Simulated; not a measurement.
# Single-point calculation, with input and output: Mo$_{12}$CO

Mo$_{12}$CO (slab, 14 atoms in the cell), computed with DFT PBE+D3(BJ), scalar-relativistic, plane waves, PAW, PAW set soft_1, no spin polarisation.

The structure derives from an entry of the Crystallography Open Database. Figures and captions count atoms from 1; the log counts them from 0 in places.

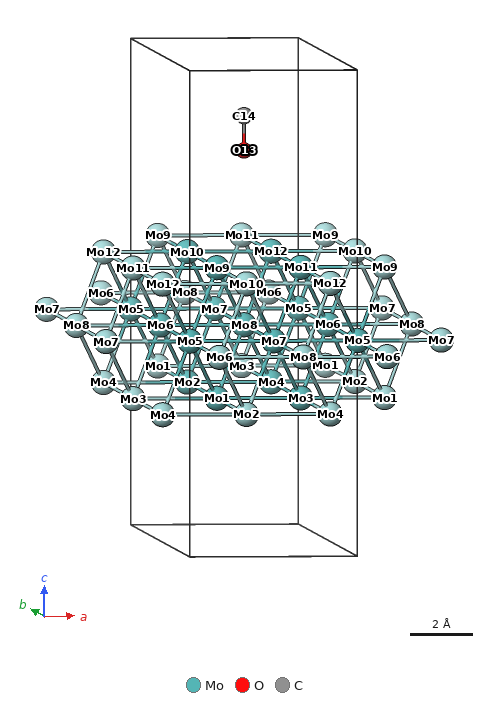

**Figure 1.** The input geometry (ball-and-stick view of the cell of the calculation, with the vacuum cut short, seen slightly off an axis; neighbours outside the cell are drawn fainter; atoms are numbered from 1 in the order of the input). An atom can appear more than once, as a periodic image. Near neighbours in the periodic cell (some may lie outside the picture): Mo has 6 Mo at 2.66 to 2.71 Å; Mo has 8 Mo at 2.66 to 2.71 Å; O has 1 C at 1.15 Å; C has 1 O at 1.15 Å.

**The input**
```yaml
crystal:
  lattice:
    - [5.4217526921, 0.0, 0.0]
    - [-1.8072508974, 5.1116774593, 0.0]
    - [0.0, 0.0, 23.0631157589]
  atoms:
    - { symbol: Mo, position: [0.25, 0.25, 0.1734371037] }
    - { symbol: Mo, position: [0.25, 0.75, 0.1734371037] }
    - { symbol: Mo, position: [0.75, 0.25, 0.1734371037] }
    - { symbol: Mo, position: [0.75, 0.75, 0.1734371037] }
    - { symbol: Mo, position: [0.0, 0.0, 0.2669425932] }
    - { symbol: Mo, position: [0.0, 0.5, 0.2669425932] }
    - { symbol: Mo, position: [0.5, 0.0, 0.2669425932] }
    - { symbol: Mo, position: [0.5, 0.5, 0.2669425932] }
    - { symbol: Mo, position: [0.25, 0.25, 0.36045068] }
    - { symbol: Mo, position: [0.25, 0.75, 0.36045068] }
    - { symbol: Mo, position: [0.75, 0.25, 0.36045068] }
    - { symbol: Mo, position: [0.75, 0.75, 0.36045068] }
    - { symbol: O, position: [0.5, 0.5, 0.5165440734] }
    - { symbol: C, position: [0.5, 0.5, 0.5664072407] }
basis:
  ecutwfc: 420
kpoints:
  mp_grid: { grid: [5, 5, 1] }
hamiltonian:
  xc: pbe
  pseudopotentials: { kind: paw, paw: { folder: soft_1 } }
  dispersion: d3bj
scf:
  occupations: { method: gaussian, width: 0.1 }
output:
  forces: true
  eigenvalues: true
efield:
  axis: 3
  dipole_correction: true
  ramp_width: 0.04
```

Command:
```bash
dft run input.yaml --threads 4 --pin off --max-ram 12288MiB --backend cpu --events-out ev --progress --plain --runs-dir out
```

**What the program printed**
```
Engine: dft, aarch64-unknown-linux-gnu
Pseudopotentials: kind: paw
Pseudopotential: Mo, paw, valence charge 14, recommended cutoff 420 eV (normal), [file]
Pseudopotential: O, paw, valence charge 6, recommended cutoff 420 eV (normal), [file]
Pseudopotential: C, paw, valence charge 4, recommended cutoff 420 eV (normal), [file]
Functional definition: PBE
  parameter kappa = 0.804
  parameter beta = 0.06672455060314922
  exchange = pbe_x(kappa = kappa, mu = beta*pi^2/3)
  correlation = pbe_c(beta = beta)
Crystal: 14 atoms, lattice volume = 639.177 Å³
Basis set: ecut = 420 eV, 12485 PW (Γ), exchange–correlation on 80×80×320 points (8 copies of the dense FFT grid, shifted against one another)
Bands: 107, of which v1, the nominal top of the filled ones, is band 89 counted from 1 (88 counted from 0)
Symmetry: 4 space group operations
Space group: Cmm2 (ITA 35), of the structure as read, at distance tolerance 8.6e-5 Å
k-points: 9 of 25
Non-local potential: Mo, projectors of the file, l = 0: 3, l = 1: 2, l = 2: 2, l = 3: 1
Non-local potential: O, projectors of the file, l = 0: 2, l = 1: 2, l = 2: 1
Non-local potential: C, projectors of the file, l = 0: 2, l = 1: 2, l = 2: 1
PAW form: soft (Blöchl's): semilocal exchange-correlation on the pseudo side does not see the compensation charge
PAW one-centre angular grid: Mo, 590 points (default); XC on 64 Gauss nodes
PAW one-centre angular grid: O, 110 points (default); XC on 64 Gauss nodes
PAW one-centre angular grid: C, 110 points (default); XC on 64 Gauss nodes
Initial wavefunctions: pseudopotential atomic-orbital guess
Functional: x = pbe(κ = 0.804, μ = 0.2195149727645171), c = pbe(β = 0.06672455060314922)
SCF iter   1: F=—  HF=-60294.872272 eV  |F-HF|=—  |Δ(HF+E_count)|=         —  Δρ=6.01e-2  dr2=4.74e1  ethr=3.10e-3  p=0.000 e·Å  D=1.18e-6 V/Å  ΔV_dip=-0.00 eV  dr2_dipole=5.10e-3  V_vac-E_F(+/−)=6.17/6.17 eV  ⟨swp⟩=8.6  Hψ=4664  notcnv=0
efield: sawtooth ramp at fractional position 0.8499 (placed from the atoms, in the widest stretch of the axis that holds none; the zero of the levels goes with the place), width 0.0400; the density the first Hamiltonian is built on has a dipole p = 0.000 e·Å; the dipole correction subtracts the counter field D = 1.18e-6 V/Å, which shifts the + side's vacuum level by -0.00 eV against the − side's; the planar-averaged density in the ramp window peaks in size at 1.6e-6 e/Å³
preconditioner: auto → LDOS  [metal: Δε(μ)=0.006 eV  Ē_g=4.709 eV  σ=0.100 eV  W_gap=0.03  n_scr=108 (ndim 8)  ℏωp=13.1 eV  f_vac=0.572  D(μ)=18.05/eV (n_scr^D=108)  β→1.0]
SCF iter   2: F=—  HF=-60288.632231 eV  |F-HF|=—  |Δ(HF+E_count)|=    6.24e0  Δρ=5.45e-2  dr2=2.11e1  ethr=3.10e-3  p=0.186 e·Å  D=5.28e-2 V/Å  ΔV_dip=-1.22 eV  dr2_dipole=1.84e-1  V_vac-E_F(+/−)=3.84/5.06 eV  ⟨swp⟩=3.8  Hψ=2496  notcnv=0  defer=73
SCF iter   3: F=—  HF=-60288.207242 eV  |F-HF|=—  |Δ(HF+E_count)|=   4.25e-1  Δρ=4.47e-2  dr2=1.28e1  ethr=3.10e-3  p=-0.331 e·Å  D=-9.38e-2 V/Å  ΔV_dip=2.16 eV  dr2_dipole=1.77e-1  V_vac-E_F(+/−)=7.17/5.01 eV  ⟨swp⟩=4.0  Hψ=2763  notcnv=0  defer=75
SCF iter   4: F=—  HF=-60285.130088 eV  |F-HF|=—  |Δ(HF+E_count)|=    3.08e0  Δρ=8.57e-3  dr2=6.37e-1  ethr=3.10e-3  p=-0.082 e·Å  D=-2.33e-2 V/Å  ΔV_dip=0.54 eV  dr2_dipole=8.25e-3  V_vac-E_F(+/−)=5.56/5.03 eV  ⟨swp⟩=3.2  Hψ=1537  notcnv=0  defer=75
SCF iter   5: F=—  HF=-60285.052653 eV  |F-HF|=—  |Δ(HF+E_count)|=   7.74e-2  Δρ=1.79e-3  dr2=1.64e-2  ethr=3.58e-4  p=-0.004 e·Å  D=-1.21e-3 V/Å  ΔV_dip=0.03 eV  dr2_dipole=2.56e-5  V_vac-E_F(+/−)=4.89/4.87 eV  ⟨swp⟩=2.0  Hψ=1572  notcnv=0  defer=75
SCF iter   6: F=—  HF=-60285.057445 eV  |F-HF|=—  |Δ(HF+E_count)|=   4.79e-3  Δρ=6.32e-4  dr2=2.47e-3  ethr=9.23e-6  p=-0.006 e·Å  D=-1.71e-3 V/Å  ΔV_dip=0.04 eV  dr2_dipole=3.57e-5  V_vac-E_F(+/−)=4.86/4.82 eV  ⟨swp⟩=3.4  Hψ=1879  notcnv=0  defer=75
SCF iter   7: F=—  HF=-60285.058670 eV  |F-HF|=—  |Δ(HF+E_count)|=   1.23e-3  Δρ=2.38e-4  dr2=5.69e-4  ethr=1.39e-6  p=-0.012 e·Å  D=-3.36e-3 V/Å  ΔV_dip=0.08 eV  dr2_dipole=2.12e-5  V_vac-E_F(+/−)=4.86/4.78 eV  ⟨swp⟩=3.0  Hψ=1319  notcnv=0  defer=75
SCF iter   8: F=—  HF=-60285.058682 eV  |F-HF|=—  |Δ(HF+E_count)|=   1.12e-5  Δρ=6.19e-5  dr2=6.43e-5  ethr=3.20e-7  p=-0.010 e·Å  D=-2.97e-3 V/Å  ΔV_dip=0.07 eV  dr2_dipole=1.44e-6  V_vac-E_F(+/−)=4.84/4.77 eV  ⟨swp⟩=2.3  Hψ=1260  notcnv=0  defer=75
SCF iter   9: F=—  HF=-60285.058807 eV  |F-HF|=—  |Δ(HF+E_count)|=   1.26e-4  Δρ=2.50e-5  dr2=6.77e-6  ethr=3.61e-8  p=-0.010 e·Å  D=-2.83e-3 V/Å  ΔV_dip=0.07 eV  dr2_dipole=1.82e-7  V_vac-E_F(+/−)=4.84/4.77 eV  ⟨swp⟩=2.4  Hψ=1361  notcnv=0  defer=75
SCF iter  10: F=—  HF=-60285.058810 eV  |F-HF|=—  |Δ(HF+E_count)|=   2.93e-6  Δρ=9.09e-6  dr2=1.15e-6  ethr=3.80e-9  p=-0.010 e·Å  D=-2.85e-3 V/Å  ΔV_dip=0.07 eV  dr2_dipole=8.35e-9  V_vac-E_F(+/−)=4.84/4.77 eV  ⟨swp⟩=2.3  Hψ=1305  notcnv=0  defer=75
SCF iter  11: F=—  HF=-60285.058811 eV  |F-HF|=—  |Δ(HF+E_count)|=   5.16e-7  Δρ=3.83e-6  dr2=1.22e-7  ethr=6.48e-10  p=-0.010 e·Å  D=-2.85e-3 V/Å  ΔV_dip=0.07 eV  dr2_dipole=2.16e-9  V_vac-E_F(+/−)=4.84/4.77 eV  ⟨swp⟩=2.0  Hψ=1254  notcnv=0  defer=75
SCF iter  12: F=-60285.058811 eV  HF=-60285.058811 eV  |F-HF|=3.90e-9  |Δ(HF+E_count)|=   9.35e-8  Δρ=1.11e-6  dr2=1.46e-8  ethr=5.62e-11  p=-0.010 e·Å  D=-2.84e-3 V/Å  ΔV_dip=0.07 eV  dr2_dipole=1.31e-11  V_vac-E_F(+/−)=4.84/4.77 eV  ⟨swp⟩=15.4  Hψ=4623  notcnv=0
SCF 1 converged in 12 iterations: F = -60285.058811 eV  dr2 = 1.46e-8
  greatest PAW one-centre occupation: 0.999 electrons in one spin orbital (limit 2), on the Mo atom at site 7 (counted from 0), in its partial waves of l = 0
```

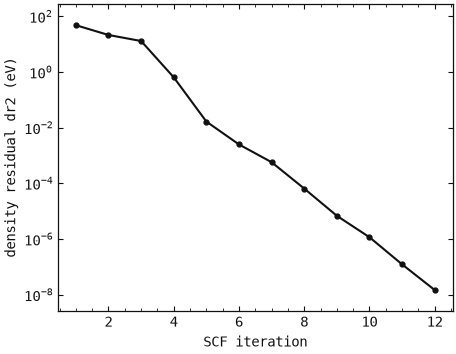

**Figure 2.** Convergence of the self-consistent field: density residual dr2 against the SCF iteration. The residual falls at every step.

```
SCF converged after 12 iterations
Free energy (F): -60285.058811 eV
Harris-Foulkes:  -60285.058811 eV  (|F-HF|=3.90e-9)
Internal energy: -60285.009734 eV  (E = F + TS)
E sigma→0 (E₀):  -60285.034272 eV
Entropy (-TS):   -0.049077 eV (-3.506 meV/atom)
Fermi energy:    3.228352 eV
Dipole field:    D = -0.002836 V/Å  (p = -0.010016 e·Å, saw-weighted, corrected)
Work function:   Φ+ = 4.8351 eV   Φ− = 4.7697 eV
Levels:          The Fermi level and band energies are counted from a zero that moves with the ramp; work functions are not
--- Per-component energies (eV) ---
  E_band       = -3696.799031
  E_kinetic    = 5302.145436
  E_local      = -193160.858303  (includes V_loc(G=0)·N_el)
  E_nonlocal   = 1868.437107
  E_hartree    = 93516.259926
  E_xc         = -2218.702148
  E_vxc        = -2765.542093  (∫ρ·V_xc dr)
  E_paw        = -38807.119372  (= ΣΔE_a)
  E_vpaw       = -1972.452270  (= ΣTr[D̂ρ^β])
  E_aug_tail   = 0.001377  (compensation charges beyond the density's cutoff)
  E_efield     = 0.000014  (sawtooth field / dipole correction)
  E_vefield    = -1.022435  (∫n·V_field dr)
  E_ewald      = 73220.689213
  E_disp       = -5.862984  (pairwise vdW)
  E_smearing   = -0.049077  (= −TS)
  E_closure    = -0.000000  (closes the sum)
  Σ components = -60285.058811   (vs F -60285.058811, Δ=0.00e0)
--- Forces (eV/Å), atoms counted from 1 ---
  atom   1  Mo     0.00500828     0.00708278    -0.00772636
  atom   2  Mo     0.00351715    -0.00248700    -0.00815900
  atom   3  Mo    -0.00351715     0.00248700    -0.00815900
  atom   4  Mo    -0.00500828    -0.00708278    -0.00772636
  atom   5  Mo     0.00000000     0.00000000     0.04485283
  atom   6  Mo     0.00000000    -0.00000000     0.00050278
  atom   7  Mo    -0.00000000     0.00000000     0.00050278
  atom   8  Mo    -0.00000000     0.00000000    -0.00841845
  atom   9  Mo     0.00124046     0.00175428     0.00239833
  atom  10  Mo    -0.00259505     0.00183498    -0.01142075
  atom  11  Mo     0.00259505    -0.00183498    -0.01142075
  atom  12  Mo    -0.00124046    -0.00175428     0.00239833
  atom  13  O      0.00000000     0.00000000     1.52945465
  atom  14  C     -0.00000000    -0.00000000    -1.51709290
  max |Σ_I F_I| component: 1.39e-5 eV/Å
--- Band table (eV; the first three rows and the last of 9) ---
  k-point 0: bands = ["-58.0132", "-57.8191", "-57.8186", "-57.7457", "-57.7165", "-57.6654", "-57.5757", "-57.5746", "-57.5732", "-57.5726", "-57.4752", "-57.4473", "-32.7225", "-32.7221", "-32.7022", "-32.5513", "-32.4993", "-32.4988", "-32.3039", "-32.2310", "-32.2304", "-32.2074", "-32.2074", "-32.1407", "-31.8808", "-31.7492", "-31.7450", "-31.7447", "-31.7226", "-31.7223", "-31.6982", "-31.6979", "-31.6689", "-31.6523", "-31.6249", "-31.3527", "-31.3526", "-31.3419", "-31.3417", "-31.3100", "-31.2396", "-31.1875", "-31.1870", "-31.1406", "-31.1169", "-31.1164", "-31.0639", "-31.0613", "-21.2652", "-6.4013", "-3.8941", "-3.8876", "-3.2426", "-2.0027", "-1.8813", "-1.7121", "-1.6892", "-1.6891", "-1.6459", "-1.4849", "-1.4849", "-1.4751", "-1.3158", "-0.7851", "-0.4144", "-0.4142", "-0.0270", "0.0318", "0.0327", "0.1998", "0.1998", "0.4162", "0.4506", "0.6565", "0.6594", "1.0059", "1.7200", "1.8651", "1.9628", "2.2507", "2.2509", "2.4597", "3.0053", "3.0501", "3.4867", "3.5314", "3.5381", "4.0662", "4.5272", "4.5490", "4.5499", "4.5530", "4.5867", "4.7785", "4.7945", "4.9241", "4.9252", "4.9819", "5.0321", "5.0325", "5.1559", "5.2615", "5.2672", "5.4034", "5.4678", "5.4768", "5.6406"]
  k-point 1: bands = ["-57.9956", "-57.8387", "-57.8122", "-57.7530", "-57.7031", "-57.6561", "-57.5879", "-57.5817", "-57.5649", "-57.5615", "-57.4847", "-57.4594", "-32.6896", "-32.6427", "-32.6324", "-32.5206", "-32.4681", "-32.4445", "-32.2648", "-32.2416", "-32.2172", "-32.1422", "-32.1396", "-32.1327", "-31.9442", "-31.8477", "-31.8173", "-31.7635", "-31.7387", "-31.7120", "-31.6922", "-31.6508", "-31.6325", "-31.5745", "-31.5735", "-31.4314", "-31.4073", "-31.3911", "-31.3603", "-31.3207", "-31.2675", "-31.2333", "-31.2167", "-31.1886", "-31.1775", "-31.1168", "-31.1082", "-31.0987", "-21.2651", "-6.4005", "-3.8988", "-3.8900", "-2.9232", "-1.7208", "-1.5974", "-1.5724", "-1.5430", "-1.4000", "-1.3562", "-1.3186", "-1.2881", "-1.2809", "-1.2241", "-0.4820", "-0.4190", "-0.0669", "0.0533", "0.1856", "0.2525", "0.2958", "0.2972", "0.3754", "0.4534", "0.7343", "0.8834", "1.0564", "1.4789", "1.6827", "1.7801", "1.8313", "2.0997", "2.6697", "2.6830", "2.8360", "2.9708", "3.0864", "3.3736", "3.6862", "3.7785", "3.9627", "4.1192", "4.2130", "4.4716", "4.5108", "4.5908", "4.6479", "4.7187", "4.8431", "4.9639", "4.9890", "5.0592", "5.0696", "5.2239", "5.2298", "5.3016", "5.3808", "5.5702"]
  k-point 2: bands = ["-57.9488", "-57.8891", "-57.7943", "-57.7717", "-57.6677", "-57.6320", "-57.6237", "-57.6035", "-57.5401", "-57.5300", "-57.5095", "-57.4909", "-32.6081", "-32.5562", "-32.4438", "-32.4000", "-32.3874", "-32.3861", "-32.2930", "-32.2678", "-32.2121", "-32.1302", "-32.0412", "-31.9966", "-31.9135", "-31.8778", "-31.8761", "-31.8333", "-31.6841", "-31.6787", "-31.6777", "-31.6576", "-31.6282", "-31.6037", "-31.5486", "-31.5191", "-31.5106", "-31.4389", "-31.4260", "-31.3994", "-31.3951", "-31.3453", "-31.3218", "-31.3147", "-31.1554", "-31.1302", "-31.1279", "-31.1200", "-21.2650", "-6.3993", "-3.9091", "-3.8910", "-2.1518", "-1.5662", "-1.2991", "-1.1440", "-0.9828", "-0.9668", "-0.9211", "-0.8837", "-0.7915", "-0.7857", "-0.6147", "-0.5085", "0.1636", "0.1758", "0.1793", "0.2393", "0.3686", "0.3802", "0.4458", "0.4890", "0.5577", "0.9163", "1.1084", "1.1468", "1.3323", "1.4245", "1.5147", "1.7128", "1.9873", "2.2618", "2.2987", "2.3733", "2.4355", "2.4504", "2.6223", "3.0319", "3.0998", "3.4789", "3.5646", "3.6126", "3.7582", "3.8253", "4.0916", "4.3692", "4.4297", "4.4684", "4.4788", "4.4937", "4.7800", "4.8033", "4.8859", "4.9509", "4.9648", "4.9863", "5.1069"]
  k-point 8: bands = ["-57.9217", "-57.8390", "-57.8208", "-57.8203", "-57.6342", "-57.5914", "-57.5754", "-57.5744", "-57.5726", "-57.5720", "-57.5596", "-57.5241", "-32.4457", "-32.4452", "-32.4207", "-32.3088", "-32.3083", "-32.3045", "-32.2620", "-32.0269", "-31.9837", "-31.9835", "-31.9246", "-31.8804", "-31.8606", "-31.8525", "-31.8520", "-31.8509", "-31.7578", "-31.7575", "-31.7014", "-31.6983", "-31.6698", "-31.6697", "-31.5782", "-31.5419", "-31.5415", "-31.5263", "-31.4929", "-31.4623", "-31.4392", "-31.4392", "-31.4208", "-31.3517", "-31.3511", "-31.3161", "-31.3127", "-31.3111", "-21.2649", "-6.3979", "-3.9089", "-3.9030", "-1.7739", "-1.2832", "-1.2109", "-0.9141", "-0.8196", "-0.6350", "-0.6277", "-0.6273", "-0.3662", "-0.3661", "-0.3205", "0.1224", "0.1225", "0.2338", "0.3990", "0.3992", "0.7042", "0.7839", "0.7850", "1.0198", "1.1076", "1.3680", "1.5425", "1.5434", "1.5557", "1.6692", "1.7257", "1.7265", "2.1608", "2.1659", "2.3222", "2.4319", "2.5125", "2.5155", "2.5551", "2.8360", "2.8998", "2.9635", "2.9638", "3.1132", "3.2056", "3.3041", "3.3694", "3.5962", "3.8498", "3.9951", "4.1475", "4.1507", "4.1999", "4.2073", "4.3027", "4.6140", "4.6198", "4.6339", "5.2773"]
```

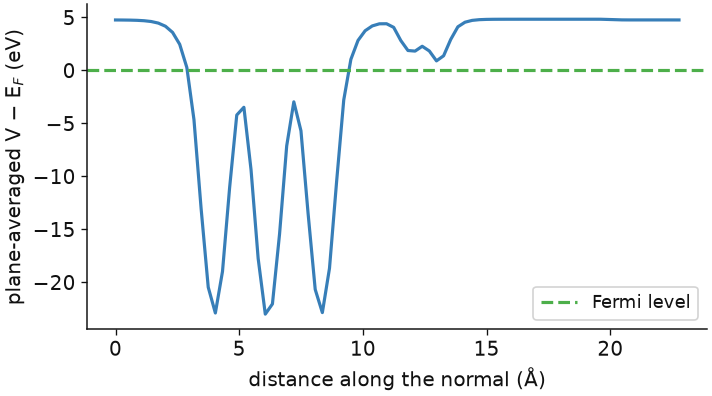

**Figure 3.** Plane average of the electrostatic potential energy of an electron across the cell, from the Fermi level. The vacuum level lies 4.84 eV above the Fermi level on the upper side and 4.77 eV on the lower.

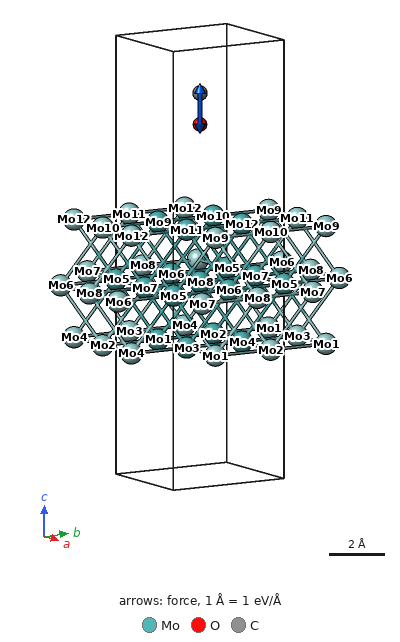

**Figure 4.** Forces on the atoms as blue arrows (ball-and-stick view of the cell of the calculation, with the vacuum cut short, seen slightly off an axis; neighbours outside the cell are drawn fainter; atoms are numbered from 1 in the order of the input); the smallest are left out. The largest act on O13 (1.53 eV/Å); C14 (1.52 eV/Å). The geometry is not a stationary point of this energy.

**Results in brief**

```json
{"quantity": "outcome", "value": "converged"}
{"quantity": "electrons treated", "value": "178"}
{"quantity": "free energy", "value": "−60285.0588 eV"}
{"quantity": "work function, top face", "value": "4.84 eV"}
{"quantity": "work function, bottom face", "value": "4.77 eV"}
{"quantity": "Fermi energy", "value": "3.228 eV"}
{"quantity": "gap on the k-point mesh", "value": "none (metallic)"}
{"quantity": "work function (upper face)", "value": "4.84 eV"}
{"quantity": "largest force (length of the vector)", "value": "1.529 eV/Å"}
{"quantity": "hardware", "value": "4 threads of Arm Neoverse N1, 98 GiB of memory available, shared host"}
{"quantity": "wall time", "value": "38 s (CPU time 2.5 min)"}
{"quantity": "peak memory", "value": "1.7 GiB"}
```
